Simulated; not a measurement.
# LiAuN: the cost of one run

Computed with an electronic-structure code (DFT PBE, scalar-relativistic, plane waves, PAW, unless a step's input says otherwise).

### Step 1. The structure to begin with

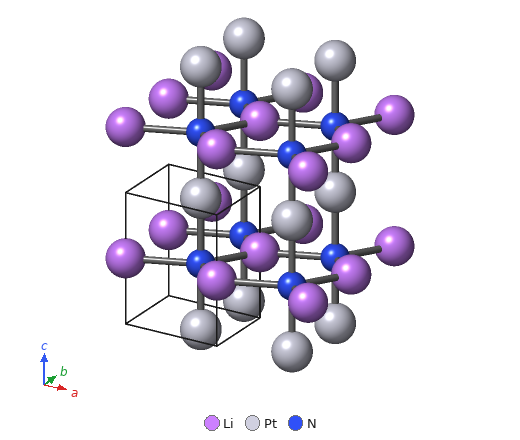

The starting structure, seen slightly off an axis (lithium purple, platinum light grey, nitrogen blue). 2×2×2 cells are drawn. Atoms on the faces are drawn again on the opposite ones.

Coordinates:

```
CELL_PARAMETERS angstrom
3.77724 0.00000 0.00000
-1.88862 3.27119 0.00000
0.00000 0.00000 3.70285
ATOMIC_POSITIONS crystal
Li 0.00000 0.00000 0.50000
Pt 0.66667 0.33333 0.00000
N 0.66667 0.33333 0.50000
```

The structure comes from the Materials Project (structure only).

### Step 2. One element swapped, cell strained: Pt → Au, first probe

Against the listed cell: Au takes all sites of Pt, and lengths are scaled by 1.000 as a first guess of the size; strain xx, yy, zz, yz, xz, xy = -2.4, -2.4, -2.4, +0.0, +0.0, +0.0 %.

input.yaml

```yaml
crystal:
  lattice:
    - [3.6861732628, 0.0, 0.0]
    - [-1.8430866314, 3.1923196883, 0.0]
    - [0.0, 0.0, 3.6135723347]
  atoms:
    - { symbol: Li, position: [0.0, 0.0, 0.5] }
    - { symbol: Au, position: [0.66666667, 0.33333333, 0.0] }
    - { symbol: "N", position: [0.66666667, 0.33333333, 0.5] }
basis:
  ecutwfc: 420
kpoints:
  mp_grid: { grid: [6, 6, 6] }
hamiltonian:
  xc: pbe
scf:
  occupations: { method: gaussian, width: 0.1 }
output:
  forces: true
  stress: true
  eigenvalues: true
```

On the command line:

```sh
$ dft run input.yaml --threads 1 --pin off --max-ram 1331MiB --backend cpu --events-out ev --progress --plain --runs-dir out
```

**Question.** How long does this run take on 1 thread of an x86-64 CPU, shared host, and how much memory does it need?

About 3.9 s, with a peak of 0.33 GiB.
